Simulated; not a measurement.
Geometry relaxation, with input and output: SiNH6

- system: SiNH6, multiplicity 2
- method: UKS PBE0-D4/def2-SVP

The input holds or restrains some coordinates. Figures and captions count atoms from 1; the log counts them from 0 in places.

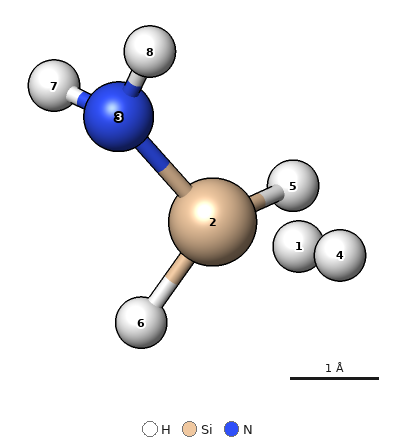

The input geometry (ball-and-stick view, seen at a tilt; atoms are numbered from 1 in the order of the input). Bond lengths as drawn: H–N 1.01 Å, H–Si 1.45 to 1.46 Å and N–Si 1.72 Å.

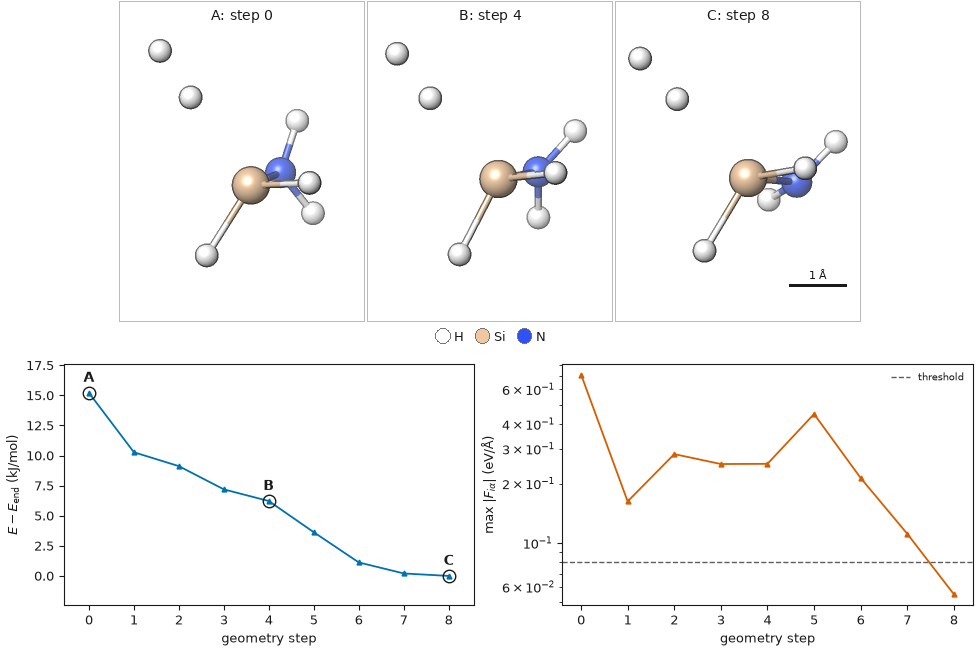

Frames of the restrained relaxation (ball-and-stick view, seen at an oblique angle) above the curves, on which the letters mark them (the first geometry is step 0 here and step 1 in the log).

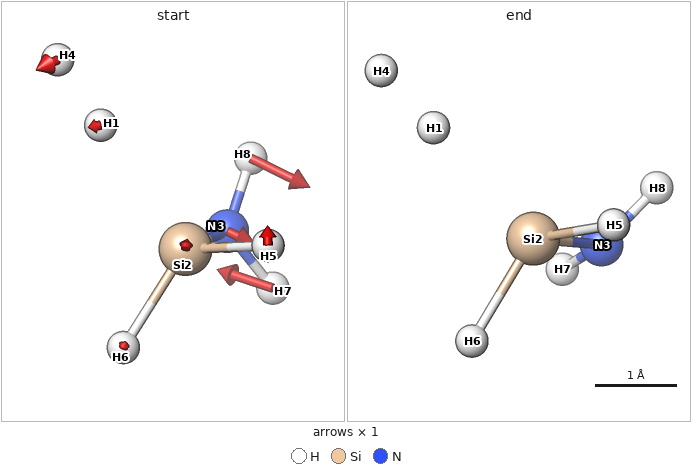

Before (left) and after (right) the restrained relaxation, at one scale (ball-and-stick view, seen at an oblique angle). The red arrows give the displacements, at true length. After 8 geometry steps the energy has fallen by 15.2 kJ/mol. Largest force component: 0.71 eV/Å at the start, 0.055 eV/Å at the end. H8 moves most after the best rigid fit: 0.85 Å. Largest moves by element: H 0.85 Å, N 0.39 Å, Si 0.15 Å. Among the contacts that change: Si2–H6 1.454 → 1.498 Å, Si2–H5 1.464 → 1.498 Å, Si2–N3 1.722 → 1.733 Å, N3–H7 1.009 → 1.015 Å. Among the angles that change: N3–Si2–H5 117.0° → 108.3°. (Atoms are counted from 1 in the order of the input.)

These pictures come from the run below.

The input:
```yaml
crystal:
  periodic: [false, false, false]
  atoms:
    - {symbol: H, position_ang: [-1.458700, -0.781600, 0.158900]}
    - {symbol: Si, position_ang: [-0.150500, 0.327600, -0.600900]}
    - {symbol: N, position_ang: [0.994100, 0.222100, 0.681100]}
    - {symbol: H, position_ang: [-2.101400, -1.364800, 0.608600]}
    - {symbol: H, position_ang: [0.250100, -0.224100, -1.896100]}
    - {symbol: H, position_ang: [-0.562900, 1.719200, -0.693200]}
    - {symbol: H, position_ang: [1.840100, 0.769100, 0.630100]}
    - {symbol: H, position_ang: [1.189300, -0.667600, 1.111500]}
basis:
  gaussian: {orbitals: def2-SVP}
magnetization: {spin_polarized: true, initial_magnetization: 1}
hamiltonian: {xc: pbe0, dispersion: d4}
relax: {f_tol: 0.08, max_steps: 120, escape_saddle: false, constraints: [{distance: [0, 3]}, {distance: [0, 1]}]}
```

Launch command:
```bash
dft run in.yaml --threads 2 --pin off --events-out ev --progress --plain --max-ram 4352MiB
```

The program's output:
```
Functional definition: PBE0
  name "PBE0"
  cite "Adamo & Barone, J. Chem. Phys. 110, 6158 (1999) doi:10.1063/1.478522"
  cite "Perdew, Burke & Ernzerhof, Phys. Rev. Lett. 77, 3865 (1996) doi:10.1103/PhysRevLett.77.3865"
  parent pbe
  parameter a = 0.25
  parameter kappa = 0.804
  parameter beta = 0.06672455060314922
  exchange = (1 - a)*pbe_x(kappa = kappa, mu = beta*pi^2/3) + a*exact_x
  correlation = pbe_c(beta = beta)
661 factors; integrals over basis functions are off by at most 4.7e-4 eV
mean field evaluation 1: about -9449.5166 eV, gradient 3.4e1 eV
mean field evaluation 2: about -9440.9257 eV, gradient 5.2e1 eV
mean field evaluation 4: about -9454.0942 eV, gradient 7.7e-1 eV
mean field evaluation 8: about -9454.1070 eV, gradient 2.3e-2 eV
mean field evaluation 16: about -9454.1070 eV, gradient 3.6e-5 eV
mean field -9454.10702861 eV, -347.4320250774 hartree, gradient 3.6e-5 eV, S^2 0.759551; 0 other end points of the search recorded, 0 dependent functions left out
the calculation of the forces begins
reference -9454.10705606 eV, -347.4320260863 hartree; 14, 13 occupied and 48, 49 virtual orbitals, 661 factors
relax step   1: F+E_penalty+E_count = -9454.21148816 eV  Δ(F+E_penalty+E_count) = +0.000e0 eV  max|allowed force component| = 7.131e-1 eV/Å  Δτ_max = 0.0000 Å  (25 SCF iters, accepted)
  distance H 0 - H 3 held at 0.977454 Å   reaction = +1.5467e0 eV/Å
  distance H 0 - Si 1 held at 1.875902 Å   reaction = +4.5048e-1 eV/Å
these checks for a lower state are left out or cut short: starts, cluster_reference, orbital_swaps, neighbouring_geometries, increment
661 factors; integrals over basis functions are off by at most 5.1e-4 eV
mean field -9454.15892055 eV, -347.4339320712 hartree, gradient 1.6e-5 eV, S^2 0.759436; 0 other end points of the search recorded, 0 dependent functions left out
the calculation of the forces begins
reference -9454.15894827 eV, -347.4339330898 hartree; 14, 13 occupied and 48, 49 virtual orbitals, 661 factors
relax step   2: F+E_penalty+E_count = -9454.26264519 eV  Δ(F+E_penalty+E_count) = -5.116e-2 eV  max|allowed force component| = 1.625e-1 eV/Å  Δτ_max = 0.1331 Å  (28 SCF iters, accepted)
  distance H 0 - H 3 held at 0.977454 Å   reaction = +1.2641e0 eV/Å
  distance H 0 - Si 1 held at 1.875902 Å   reaction = +5.1673e-2 eV/Å
these checks for a lower state are left out or cut short: starts, cluster_reference, orbital_swaps, neighbouring_geometries, increment
661 factors; integrals over basis functions are off by at most 5.4e-4 eV
mean field -9454.17073537 eV, -347.4343662579 hartree, gradient 1.7e-5 eV, S^2 0.759357; 0 other end points of the search recorded, 0 dependent functions left out
the calculation of the forces begins
reference -9454.17076310 eV, -347.4343672768 hartree; 14, 13 occupied and 48, 49 virtual orbitals, 661 factors
relax step   3: F+E_penalty+E_count = -9454.27461130 eV  Δ(F+E_penalty+E_count) = -1.197e-2 eV  max|allowed force component| = 2.820e-1 eV/Å  Δτ_max = 0.1024 Å  (27 SCF iters, accepted)
  distance H 0 - H 3 held at 0.977454 Å   reaction = +1.2886e0 eV/Å
  distance H 0 - Si 1 held at 1.875902 Å   reaction = +4.6957e-3 eV/Å
these checks for a lower state are left out or cut short: starts, cluster_reference, orbital_swaps, neighbouring_geometries, increment
661 factors; integrals over basis functions are off by at most 5.9e-4 eV
mean field evaluation 32: about -9454.1844 eV, gradient 3.1e-1 eV
mean field -9454.19148565 eV, -347.4351288165 hartree, gradient 2.3e-5 eV, S^2 0.759139; 0 other end points of the search recorded, 0 dependent functions left out
the calculation of the forces begins
reference -9454.19151340 eV, -347.4351298361 hartree; 14, 13 occupied and 48, 49 virtual orbitals, 661 factors
relax step   4: F+E_penalty+E_count = -9454.29461744 eV  Δ(F+E_penalty+E_count) = -2.001e-2 eV  max|allowed force component| = 2.512e-1 eV/Å  Δτ_max = 0.2000 Å  (27 SCF iters, accepted)
  distance H 0 - H 3 held at 0.977454 Å   reaction = +1.2315e0 eV/Å
  distance H 0 - Si 1 held at 1.875902 Å   reaction = -8.4375e-2 eV/Å
these checks for a lower state are left out or cut short: starts, cluster_reference, orbital_swaps, neighbouring_geometries, increment
661 factors; integrals over basis functions are off by at most 5.6e-4 eV
mean field -9454.20194681 eV, -347.4355132570 hartree, gradient 2.5e-5 eV, S^2 0.759075; 0 other end points of the search recorded, 0 dependent functions left out
the calculation of the forces begins
reference -9454.20197445 eV, -347.4355142727 hartree; 14, 13 occupied and 48, 49 virtual orbitals, 661 factors
relax step   5: F+E_penalty+E_count = -9454.30466109 eV  Δ(F+E_penalty+E_count) = -1.004e-2 eV  max|allowed force component| = 2.518e-1 eV/Å  Δτ_max = 0.1999 Å  (27 SCF iters, accepted)
  distance H 0 - H 3 held at 0.977454 Å   reaction = +1.2488e0 eV/Å
  distance H 0 - Si 1 held at 1.875902 Å   reaction = -2.7819e-2 eV/Å
these checks for a lower state are left out or cut short: starts, cluster_reference, orbital_swaps, neighbouring_geometries, increment
661 factors; integrals over basis functions are off by at most 5.9e-4 eV
mean field -9454.22906459 eV, -347.4365098171 hartree, gradient 8.5e-6 eV, S^2 0.759030; 0 other end points of the search recorded, 0 dependent functions left out
the calculation of the forces begins
reference -9454.22909202 eV, -347.4365108251 hartree; 14, 13 occupied and 48, 49 virtual orbitals, 661 factors
relax step   6: F+E_penalty+E_count = -9454.33150671 eV  Δ(F+E_penalty+E_count) = -2.685e-2 eV  max|allowed force component| = 4.501e-1 eV/Å  Δτ_max = 0.1997 Å  (29 SCF iters, accepted)
  distance H 0 - H 3 held at 0.977454 Å   reaction = +1.2015e0 eV/Å
  distance H 0 - Si 1 held at 1.875902 Å   reaction = -9.4591e-2 eV/Å
these checks for a lower state are left out or cut short: starts, cluster_reference, orbital_swaps, neighbouring_geometries, increment
661 factors; integrals over basis functions are off by at most 6.5e-4 eV
mean field -9454.25527981 eV, -347.4374732085 hartree, gradient 9.5e-6 eV, S^2 0.759052; 0 other end points of the search recorded, 0 dependent functions left out
the calculation of the forces begins
reference -9454.25530713 eV, -347.4374742126 hartree; 14, 13 occupied and 48, 49 virtual orbitals, 661 factors
relax step   7: F+E_penalty+E_count = -9454.35750417 eV  Δ(F+E_penalty+E_count) = -2.600e-2 eV  max|allowed force component| = 2.134e-1 eV/Å  Δτ_max = 0.1999 Å  (29 SCF iters, accepted)
  distance H 0 - H 3 held at 0.977454 Å   reaction = +1.1917e0 eV/Å
  distance H 0 - Si 1 held at 1.875902 Å   reaction = -1.0448e-1 eV/Å
these checks for a lower state are left out or cut short: starts, cluster_reference, orbital_swaps, neighbouring_geometries, increment
661 factors; integrals over basis functions are off by at most 8.8e-4 eV
mean field evaluation 64: about -9454.2649 eV, gradient 2.5e-5 eV
mean field -9454.26485289 eV, -347.4378250128 hartree, gradient 2.5e-5 eV, S^2 0.759068; 0 other end points of the search recorded, 0 dependent functions left out
the calculation of the forces begins
reference -9454.26488021 eV, -347.4378260167 hartree; 14, 13 occupied and 48, 49 virtual orbitals, 661 factors
relax step   8: F+E_penalty+E_count = -9454.36700943 eV  Δ(F+E_penalty+E_count) = -9.505e-3 eV  max|allowed force component| = 1.114e-1 eV/Å  Δτ_max = 0.1126 Å  (27 SCF iters, accepted)
  distance H 0 - H 3 held at 0.977454 Å   reaction = +1.1859e0 eV/Å
  distance H 0 - Si 1 held at 1.875902 Å   reaction = -1.1357e-1 eV/Å
these checks for a lower state are left out or cut short: starts, cluster_reference, orbital_swaps, neighbouring_geometries, increment
661 factors; integrals over basis functions are off by at most 9.1e-4 eV
mean field -9454.26714024 eV, -347.4379090712 hartree, gradient 3.2e-5 eV, S^2 0.759084; 0 other end points of the search recorded, 0 dependent functions left out
the calculation of the forces begins
reference -9454.26716753 eV, -347.4379100741 hartree; 14, 13 occupied and 48, 49 virtual orbitals, 661 factors
relax step   9: F+E_penalty+E_count = -9454.36915331 eV  Δ(F+E_penalty+E_count) = -2.144e-3 eV  max|allowed force component| = 5.505e-2 eV/Å  Δτ_max = 0.0394 Å  (24 SCF iters, accepted)
  distance H 0 - H 3 held at 0.977454 Å   reaction = +1.1840e0 eV/Å
  distance H 0 - Si 1 held at 1.875902 Å   reaction = -1.2740e-1 eV/Å
661 factors; integrals over basis functions are off by at most 9.1e-4 eV
mean field -9454.26714024 eV, -347.4379090712 hartree, gradient 3.2e-5 eV, S^2 0.759084; 1 other end points of the search recorded, 0 dependent functions left out
the calculation of the forces begins
reference -9454.26716753 eV, -347.4379100741 hartree; 14, 13 occupied and 48, 49 virtual orbitals, 661 factors
Total energy: -9454.36918060 eV, -347.4416589854 hartree
Atom 0 at    -1.618874    -0.680235     0.187362 Å, force    -1.074243    -0.610921     0.448452 eV/Å
Atom 1 at    -0.118951     0.203029    -0.511982 Å, force     0.124729     0.031687    -0.026009 eV/Å
Atom 2 at     1.314654     0.248325     0.461186 Å, force    -0.022159     0.055047    -0.017406 eV/Å
Atom 3 at    -2.415469    -1.136551     0.522963 Å, force     0.958367     0.553658    -0.411045 eV/Å
Atom 4 at     0.204088    -0.502199    -1.794083 Å, force    -0.005224     0.001293     0.002588 eV/Å
Atom 5 at    -0.549872     1.615015    -0.767218 Å, force     0.003666    -0.003119     0.000888 eV/Å
Atom 6 at     1.341362     0.853543     1.274982 Å, force     0.012053    -0.014311     0.004524 eV/Å
Atom 7 at     1.843162    -0.601026     0.626790 Å, force     0.002813    -0.013334    -0.001991 eV/Å
Dipole moment:     0.313397     0.014528     0.221116 e Å
```

Trajectory as extended XYZ (Å, eV, eV/Å), 9 frames, from step=1 to step=9:
```
8
Properties=species:S:1:pos:R:3:forces:R:3 step=1 energy=-9454.21149
H    -1.4587   -0.7816    0.1589   -1.0023  -0.7647   0.4619
Si   -0.1505    0.3276   -0.6009   -0.0863  -0.4922   0.8514
N     0.9941    0.2221    0.6811    0.0472   0.0538   0.0336
H    -2.1014   -1.3648    0.6086    0.9159   0.7696  -0.5537
H     0.2501   -0.2241   -1.8961    0.1174  -0.2076  -0.6994
H    -0.5629    1.7192   -0.6932   -0.2488   0.7131  -0.2560
H     1.8401    0.7691    0.6301    0.2446   0.2376   0.0659
H     1.1893   -0.6676    1.1115    0.0122  -0.3096   0.0963
8
Properties=species:S:1:pos:R:3:forces:R:3 step=2 energy=-9454.26265
H    -1.5658   -0.7678    0.0810   -0.6239  -0.7591   0.7852
Si   -0.1512    0.2942   -0.5435    0.0077  -0.0174   0.1140
N     1.0510    0.2170    0.6982    0.0793  -0.0331  -0.0175
H    -2.1471   -1.3605    0.5971    0.6799   0.7522  -0.7047
H     0.2199   -0.2494   -1.8849    0.0327  -0.1025  -0.1625
H    -0.5738    1.7097   -0.7093   -0.0237   0.1525  -0.0160
H     1.8573    0.8370    0.6647   -0.1343  -0.0295   0.0540
H     1.3098   -0.6802    1.0966   -0.0178   0.0368  -0.0526
8
Properties=species:S:1:pos:R:3:forces:R:3 step=3 energy=-9454.27461
H    -1.5282   -0.7603    0.1361   -0.8292  -0.7867   0.6001
Si   -0.1472    0.2953   -0.5693   -0.0022   0.0085   0.0514
N     1.0309    0.1931    0.6955    0.2820   0.1381  -0.0845
H    -2.1463   -1.3437    0.6188    0.8069   0.7730  -0.6291
H     0.2283   -0.2604   -1.9203   -0.0122  -0.0025   0.0618
H    -0.5619    1.7259   -0.7394    0.0747  -0.0639   0.0356
H     1.7974    0.8687    0.7415   -0.2781  -0.2354   0.0356
H     1.3271   -0.7187    1.0372   -0.0420   0.1689  -0.0709
8
Properties=species:S:1:pos:R:3:forces:R:3 step=4 energy=-9454.29462
H    -1.5792   -0.7597    0.1230   -0.9332  -0.7143   0.5692
Si   -0.1494    0.2563   -0.5421    0.1419   0.1181   0.2213
N     1.1069    0.1814    0.6437   -0.0970   0.0996  -0.2130
H    -2.2623   -1.3181    0.5437    0.8655   0.7068  -0.5414
H     0.1563   -0.3620   -1.8795    0.0183   0.0482  -0.0124
H    -0.4779    1.7134   -0.6811   -0.0160  -0.1050  -0.0978
H     1.6990    0.9825    0.8395   -0.0691  -0.1330   0.0366
H     1.5067   -0.6939    0.9528    0.0896  -0.0205   0.0374
8
Properties=species:S:1:pos:R:3:forces:R:3 step=5 energy=-9454.30466
H    -1.6238   -0.7308    0.1354   -0.9630  -0.7150   0.5084
Si   -0.1517    0.2365   -0.5098    0.0715  -0.1862  -0.1170
N     1.1385    0.1529    0.6264    0.2518   0.2260   0.0677
H    -2.3360   -1.2778    0.5214    0.8821   0.6934  -0.4862
H     0.1739   -0.3816   -1.8412   -0.0290  -0.0401  -0.0119
H    -0.4852    1.6762   -0.7160    0.0055   0.0779   0.0721
H     1.6060    1.0000    0.9318   -0.0635  -0.0833   0.0506
H     1.6783   -0.6754    0.8520   -0.1554   0.0273  -0.0837
8
Properties=species:S:1:pos:R:3:forces:R:3 step=6 energy=-9454.33151
H    -1.6063   -0.7089    0.1498   -0.9352  -0.7597   0.5201
Si   -0.1186    0.2034   -0.5383   -0.0598   0.2829   0.0127
N     1.2706    0.1942    0.4824    0.2639   0.2724   0.3259
H    -2.3365   -1.2367    0.5288    0.8542   0.6794  -0.4689
H     0.1504   -0.4212   -1.8764    0.0188   0.0006   0.0084
H    -0.5099    1.6450   -0.6780    0.0075  -0.0691  -0.0917
H     1.5188    0.9974    1.0693   -0.2289  -0.4501  -0.3007
H     1.6316   -0.6734    0.8624    0.0795   0.0436  -0.0058
8
Properties=species:S:1:pos:R:3:forces:R:3 step=7 energy=-9454.35750
H    -1.6025   -0.6984    0.1748   -1.0390  -0.6286   0.4916
Si   -0.1232    0.2148   -0.5298    0.1458  -0.0785  -0.0365
N     1.2912    0.2045    0.4713    0.0259   0.2134   0.0798
H    -2.3643   -1.1861    0.5455    0.9146   0.5882  -0.4536
H     0.1623   -0.4496   -1.8441    0.0205  -0.0245   0.0297
H    -0.5096    1.6427   -0.7538    0.0168   0.0310   0.0388
H     1.3783    0.9206    1.1889    0.0066  -0.1479  -0.0743
H     1.7679   -0.6486    0.7472   -0.0912   0.0468  -0.0755
8
Properties=species:S:1:pos:R:3:forces:R:3 step=8 energy=-9454.36701
H    -1.6165   -0.6814    0.1820   -1.0365  -0.6370   0.4848
Si   -0.1204    0.2040   -0.5229    0.0406   0.0953  -0.0696
N     1.3006    0.2416    0.4606    0.1114  -0.0445   0.0333
H    -2.3910   -1.1549    0.5443    0.9225   0.5777  -0.4450
H     0.1976   -0.4907   -1.8121    0.0079  -0.0078   0.0059
H    -0.5215    1.6270   -0.7616   -0.0405  -0.0025  -0.0212
H     1.3367    0.8662    1.2582   -0.0033   0.0171   0.0230
H     1.8145   -0.6119    0.6515   -0.0021   0.0017  -0.0112
8
Properties=species:S:1:pos:R:3:forces:R:3 step=9 energy=-9454.36915
H    -1.6189   -0.6802    0.1874   -1.0742  -0.6109   0.4485
Si   -0.1190    0.2030   -0.5120    0.1247   0.0317  -0.0260
N     1.3147    0.2483    0.4612   -0.0222   0.0550  -0.0174
H    -2.4155   -1.1366    0.5230    0.9584   0.5537  -0.4110
H     0.2041   -0.5022   -1.7941   -0.0052   0.0013   0.0026
H    -0.5499    1.6150   -0.7672    0.0037  -0.0031   0.0009
H     1.3414    0.8535    1.2750    0.0121  -0.0143   0.0045
H     1.8432   -0.6010    0.6268    0.0028  -0.0133  -0.0020
```

Summary:

```csv
quantity,value
outcome,converged under the restraints of the input
total energy,−9454.3692 eV
mean-field energy,−9454.2672 eV
dispersion energy,−0.1020 eV
⟨S²⟩,0.759
SCF solution under orbital rotations,stable
"largest force (length of the vector) at the end, held atoms and coordinates included",1.315 eV/Å
dipole moment,1.84 D
hardware,"2 threads of Arm Neoverse V1, 23 GiB of memory available, shared host"
wall time,13 s (CPU time 23 s)
peak memory,0.14 GiB
```
